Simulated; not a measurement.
**F2GaH6NSi2: one molecule under many settings**

How do the results and run time of F2GaH6NSi2 respond when the settings are drawn wide?

Computed with an electronic-structure code, Gaussian basis. Level: the settings change from run to run.

**1. The geometry**

The geometry comes from an earlier relaxation with PBE0-D4 in a triple-zeta def2 set; it is a stationary point, not always the lowest conformer.

SMILES `[F][Ga]([F])[N]([SiH3])[SiH3]`, 12 atoms, charge 0, spin multiplicity 1.

Atoms are counted from 1 here; the program's logs count them from 0.

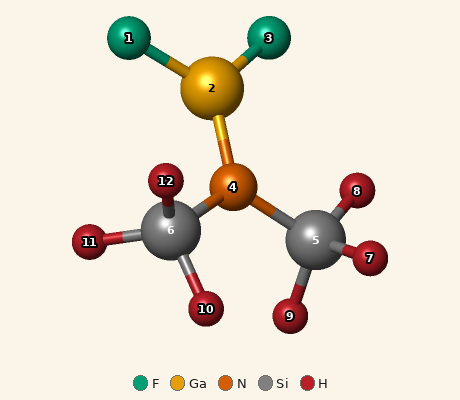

The structure; fluorine teal, gallium amber, nitrogen orange, silicon grey, hydrogen red; atoms are numbered from 1 in the order of the file.

**2. MP2/cc-pVTZ**

in.yaml reads:

```yaml
crystal:
  periodic: [false, false, false]
  atoms:
    - {symbol: F, position_ang: [-3.070104, 0.577520, 0.466476]}
    - {symbol: Ga, position_ang: [-1.837470, -0.566645, 0.023022]}
    - {symbol: F, position_ang: [-2.399604, -2.159936, -0.368176]}
    - {symbol: N, position_ang: [-0.104300, -0.042819, -0.002960]}
    - {symbol: Si, position_ang: [1.164307, -1.161639, -0.428023]}
    - {symbol: Si, position_ang: [0.311496, 1.603392, 0.405734]}
    - {symbol: H, position_ang: [1.894820, -0.686871, -1.632088]}
    - {symbol: H, position_ang: [0.542469, -2.480066, -0.705488]}
    - {symbol: H, position_ang: [2.137621, -1.289557, 0.687984]}
    - {symbol: H, position_ang: [1.784441, 1.721443, 0.238540]}
    - {symbol: H, position_ang: [-0.053230, 1.918814, 1.809993]}
    - {symbol: H, position_ang: [-0.370446, 2.566375, -0.495026]}
basis:
  gaussian: {orbitals: cc-pVTZ}
hamiltonian: {xc: {name: HF}}
correlation: {method: mp2}
```

On the command line:

```sh
dft run in.yaml --threads 4 --pin off --events-out ev --progress --plain --max-ram 11315MiB
```

Standard output:

```text
Functional definition: HF
  name "HF"
  cite "Fock, Z. Phys. 61, 126 (1930) doi:10.1007/BF01340294"
  parent pbe
  exchange = exact_x
  correlation = 0
1697 factors; integrals over basis functions are off by at most 1.1e-3 eV
mean field evaluation 1: about -75050.3735 eV, gradient 5.2e1 eV
mean field evaluation 2: about -75050.6383 eV, gradient 5.2e1 eV
mean field evaluation 4: about -75055.9075 eV, gradient 3.6e0 eV
mean field evaluation 8: about -75055.9726 eV, gradient 3.0e-1 eV
mean field -75055.97296434 eV, -2758.2561316738 hartree, gradient 1.8e-6 eV, S^2 0.000000; 0 other end points of the search recorded, 0 dependent functions left out
22 core orbitals not correlated: weight in the atoms' cores, before any rotation towards them, 1.000 or more for the frozen orbitals, at most 0.000 for the correlated occupied ones
reference -75055.97296434 eV, -2758.2561316738 hartree; 23, 23 occupied and 240, 240 virtual orbitals, 1697 factors
second order -30.53502049 eV of doubles, -0.00000000 eV of singles
Total energy: -75086.50798483 eV, -2759.3782729794 hartree
```

Wall time 6.5 s (4 threads of Arm Neoverse V1, shared host); peak memory 0.87 GiB.

**3. B97/cc-pVTZ-DK**

Options: atoms shaken by 0.03 Å, a point charge of 0.50 e beside it.

in.yaml reads:

```yaml
crystal:
  periodic: [false, false, false]
  atoms:
    - {symbol: F, position_ang: [-3.048011, 0.667464, 0.438847]}
    - {symbol: Ga, position_ang: [-1.763242, -0.594747, 0.068955]}
    - {symbol: F, position_ang: [-2.375460, -2.199457, -0.362420]}
    - {symbol: N, position_ang: [-0.111309, -0.061932, -0.001517]}
    - {symbol: Si, position_ang: [1.169163, -1.173016, -0.399866]}
    - {symbol: Si, position_ang: [0.368354, 1.604132, 0.343393]}
    - {symbol: H, position_ang: [1.918388, -0.697283, -1.650667]}
    - {symbol: H, position_ang: [0.535646, -2.450173, -0.723742]}
    - {symbol: H, position_ang: [2.154849, -1.284116, 0.699719]}
    - {symbol: H, position_ang: [1.784880, 1.729125, 0.268081]}
    - {symbol: H, position_ang: [-0.044018, 1.931296, 1.805315]}
    - {symbol: H, position_ang: [-0.385771, 2.618797, -0.466485]}
basis:
  gaussian: {orbitals: cc-pVTZ-DK, point_charges: [{charge: 0.50, position_ang: [6.298, -0.293, -0.714]}]}
hamiltonian: {xc: {name: B97}}
output: {forces: true}
```

The command is unchanged.

Standard output:

```text
Functional definition: B97
  name "B97"
  cite "Becke, J. Chem. Phys. 107, 8554 (1997) doi:10.1063/1.475007"
  parameter cx = 0.1943
  parameter cx0 = 0.8094
  parameter cx1 = 0.5073
  parameter cx2 = 0.7481
  parameter css0 = 0.1737
  parameter css1 = 2.3487
  parameter css2 = -2.4868
  parameter cos0 = 0.9454
  parameter cos1 = 0.7471
  parameter cos2 = -4.5961
  exchange = spin_sum(e_x_unif_s*poly(b97_u_x, cx0, cx1, cx2)) + cx*exact_x
  correlation = spin_sum(e_c_pw_same_spin*poly(b97_u_same, css0, css1, css2))
      + integral(e_c_pw_opposite_spin*poly(b97_u_opposite, cos0, cos1, cos2))
1804 factors; their error is unknown
mean field evaluation 1: about -75699.0744 eV, gradient 8.3e1 eV
mean field evaluation 2: about -75671.4202 eV, gradient 1.4e2 eV
mean field evaluation 4: about -75710.0937 eV, gradient 6.7e0 eV
mean field evaluation 8: about -75710.1716 eV, gradient 3.0e-1 eV
mean field evaluation 16: about -75710.3720 eV, gradient 1.6e-3 eV
mean field -75710.37195644 eV, -2782.3048510658 hartree, gradient 3.4e-5 eV, S^2 0.000000; 0 other end points of the search recorded, 0 dependent functions left out
the calculation of the forces begins
reference -75710.37199214 eV, -2782.3048523778 hartree; 45, 45 occupied and 240, 240 virtual orbitals, 1804 factors
Total energy: -75710.37199214 eV, -2782.3048523778 hartree
Relativity: scalar
Atom 0 at    -3.048011     0.667464     0.438847 Å, force     1.307404    -1.350835    -0.316352 eV/Å
Atom 1 at    -1.763242    -0.594747     0.068955 Å, force    -3.683091     0.152279     0.054275 eV/Å
Atom 2 at    -2.375460    -2.199457    -0.362420 Å, force     0.302877     0.723351     0.291728 eV/Å
Atom 3 at    -0.111309    -0.061932    -0.001517 Å, force     2.191220     0.883368    -0.108723 eV/Å
Atom 4 at     1.169163    -1.173016    -0.399866 Å, force     0.421668     0.212109    -0.925872 eV/Å
Atom 5 at     0.368354     1.604132     0.343393 Å, force    -2.358118     0.606565     1.628470 eV/Å
Atom 6 at     1.918388    -0.697283    -1.650667 Å, force    -0.242583    -0.148649     0.593918 eV/Å
Atom 7 at     0.535646    -2.450173    -0.723742 Å, force    -0.033636    -0.441280     0.036262 eV/Å
Atom 8 at     2.154849    -1.284116     0.699719 Å, force     0.090465    -0.054516     0.111497 eV/Å
Atom 9 at     1.784880     1.729125     0.268081 Å, force     1.256729    -0.011126    -0.335433 eV/Å
Atom 10 at    -0.044018     1.931296     1.805315 Å, force     0.385037    -0.239639    -0.901369 eV/Å
Atom 11 at    -0.385771     2.618797    -0.466485 Å, force     0.360433    -0.331051    -0.126093 eV/Å
Dipole moment:     0.465306     0.052990     0.014211 e Å
```

Wall time 16 s (4 threads of Arm Neoverse V1, shared host); peak memory 1.2 GiB.

Largest force 3.687 eV/Å, dipole 2.25 D.

**4. B3LYP/def2-TZVP**

Options: D3(BJ) with three-body dispersion.

in.yaml reads:

```yaml
crystal:
  periodic: [false, false, false]
  atoms:
    - {symbol: F, position_ang: [-3.070104, 0.577520, 0.466476]}
    - {symbol: Ga, position_ang: [-1.837470, -0.566645, 0.023022]}
    - {symbol: F, position_ang: [-2.399604, -2.159936, -0.368176]}
    - {symbol: N, position_ang: [-0.104300, -0.042819, -0.002960]}
    - {symbol: Si, position_ang: [1.164307, -1.161639, -0.428023]}
    - {symbol: Si, position_ang: [0.311496, 1.603392, 0.405734]}
    - {symbol: H, position_ang: [1.894820, -0.686871, -1.632088]}
    - {symbol: H, position_ang: [0.542469, -2.480066, -0.705488]}
    - {symbol: H, position_ang: [2.137621, -1.289557, 0.687984]}
    - {symbol: H, position_ang: [1.784441, 1.721443, 0.238540]}
    - {symbol: H, position_ang: [-0.053230, 1.918814, 1.809993]}
    - {symbol: H, position_ang: [-0.370446, 2.566375, -0.495026]}
basis:
  gaussian: {orbitals: def2-TZVP}
hamiltonian: {xc: {name: B3LYP}, dispersion: d3bjatm}
```

The command is unchanged.

Standard output:

```text
Functional definition: B3LYP
  name "B3LYP"
  cite "Stephens, Devlin, Chabalowski & Frisch, J. Phys. Chem. 98, 11623 (1994) doi:10.1021/j100096a001"
  cite "Becke, Phys. Rev. A 38, 3098 (1988) doi:10.1103/PhysRevA.38.3098"
  cite "Lee, Yang & Parr, Phys. Rev. B 37, 785 (1988) doi:10.1103/PhysRevB.37.785"
  cite "Vosko, Wilk & Nusair, Can. J. Phys. 58, 1200 (1980) doi:10.1139/p80-159"
  parameter a0 = 0.2
  parameter ax = 0.72
  parameter ac = 0.81
  exchange = (1 - a0 - ax)*slater_x + ax*b88_x + a0*exact_x
  correlation = (1 - ac)*vwn_rpa_c + ac*lyp_c
1656 factors; their error is unknown
mean field evaluation 1: about -75151.9029 eV, gradient 8.9e1 eV
mean field evaluation 2: about -75115.8190 eV, gradient 1.6e2 eV
mean field evaluation 4: about -75164.2714 eV, gradient 1.5e1 eV
mean field evaluation 8: about -75164.6640 eV, gradient 1.7e-1 eV
mean field evaluation 16: about -75164.8794 eV, gradient 1.2e-4 eV
mean field -75164.87938016 eV, -2762.2583686357 hartree, gradient 4.9e-5 eV, S^2 0.000000; 0 other end points of the search recorded, 0 dependent functions left out
reference -75164.87969353 eV, -2762.2583801520 hartree; 45, 45 occupied and 206, 206 virtual orbitals, 1656 factors
Total energy: -75165.44803279 eV, -2762.2792662343 hartree
```

It took 4.4 s on 4 threads of Arm Neoverse V1, shared host; peak memory 0.75 GiB.

**5. PBE0/aug-cc-pVTZ**

Set apart from the defaults: coordinates scaled by 1.12, D3(BJ) dispersion, the search for lower states set to light.

in.yaml reads:

```yaml
crystal:
  periodic: [false, false, false]
  atoms:
    - {symbol: F, position_ang: [-3.438516, 0.646822, 0.522453]}
    - {symbol: Ga, position_ang: [-2.057966, -0.634643, 0.025785]}
    - {symbol: F, position_ang: [-2.687557, -2.419128, -0.412357]}
    - {symbol: N, position_ang: [-0.116816, -0.047957, -0.003315]}
    - {symbol: Si, position_ang: [1.304024, -1.301036, -0.479385]}
    - {symbol: Si, position_ang: [0.348876, 1.795799, 0.454422]}
    - {symbol: H, position_ang: [2.122198, -0.769296, -1.827939]}
    - {symbol: H, position_ang: [0.607565, -2.777674, -0.790146]}
    - {symbol: H, position_ang: [2.394136, -1.444304, 0.770543]}
    - {symbol: H, position_ang: [1.998574, 1.928016, 0.267165]}
    - {symbol: H, position_ang: [-0.059618, 2.149072, 2.027193]}
    - {symbol: H, position_ang: [-0.414900, 2.874340, -0.554429]}
basis:
  gaussian: {orbitals: aug-cc-pVTZ}
hamiltonian: {xc: {name: PBE0}, dispersion: d3bj}
scf: {lower_state_search: light}
output: {forces: true}
```

Same command.

Standard output:

```text
Functional definition: PBE0
  name "PBE0"
  cite "Adamo & Barone, J. Chem. Phys. 110, 6158 (1999) doi:10.1063/1.478522"
  cite "Perdew, Burke & Ernzerhof, Phys. Rev. Lett. 77, 3865 (1996) doi:10.1103/PhysRevLett.77.3865"
  parent pbe
  parameter a = 0.25
  parameter kappa = 0.804
  parameter beta = 0.06672455060314922
  exchange = (1 - a)*pbe_x(kappa = kappa, mu = beta*pi^2/3) + a*exact_x
  correlation = pbe_c(beta = beta)
2198 factors; their error is unknown
mean field evaluation 1: about -75126.1414 eV, gradient 8.4e1 eV
mean field evaluation 2: about -75076.1391 eV, gradient 1.6e2 eV
mean field evaluation 4: about -75137.7911 eV, gradient 2.2e1 eV
mean field evaluation 8: about -75138.6517 eV, gradient 2.0e-1 eV
mean field evaluation 16: about -75138.9716 eV, gradient 2.8e-3 eV
mean field -75138.97157866 eV, -2761.3062744915 hartree, gradient 3.9e-5 eV, S^2 0.000000; 0 other end points of the search recorded, 0 dependent functions left out
the calculation of the forces begins
reference -75138.97164500 eV, -2761.3062769295 hartree; 45, 45 occupied and 390, 390 virtual orbitals, 2198 factors
Total energy: -75139.23311051 eV, -2761.3158856098 hartree
Atom 0 at    -3.438516     0.646822     0.522453 Å, force     2.436110    -2.263305    -0.877757 eV/Å
Atom 1 at    -2.057966    -0.634643     0.025785 Å, force    -0.175948     0.103926     0.047004 eV/Å
Atom 2 at    -2.687557    -2.419128    -0.412357 Å, force     1.139003     3.185089     0.780920 eV/Å
Atom 3 at    -0.116816    -0.047957    -0.003315 Å, force    -0.094624    -0.014210     0.007467 eV/Å
Atom 4 at     1.304024    -1.301036    -0.479385 Å, force    -0.681275     0.425896     0.185168 eV/Å
Atom 5 at     0.348876     1.795799     0.454422 Å, force    -0.185184    -0.761153    -0.193581 eV/Å
Atom 6 at     2.122198    -0.769296    -1.827939 Å, force    -1.123587    -0.616285     1.769935 eV/Å
Atom 7 at     0.607565    -2.777674    -0.790146 Å, force     0.835919     2.001058     0.431796 eV/Å
Atom 8 at     2.394136    -1.444304     0.770543 Å, force    -1.475310     0.257211    -1.591437 eV/Å
Atom 9 at     1.998574     1.928016     0.267165 Å, force    -2.158289    -0.289009     0.212801 eV/Å
Atom 10 at    -0.059618     2.149072     2.027193 Å, force     0.509707    -0.540519    -2.068962 eV/Å
Atom 11 at    -0.414900     2.874340    -0.554429 Å, force     0.973477    -1.488700     1.296646 eV/Å
Dipole moment:     0.743624     0.186023    -0.022247 e Å
```

It took 23 s on 4 threads of Arm Neoverse V1, shared host; peak memory 2.7 GiB.

Largest force 3.472 eV/Å, dipole 3.68 D.

(Part 1 of 2 ends here.)
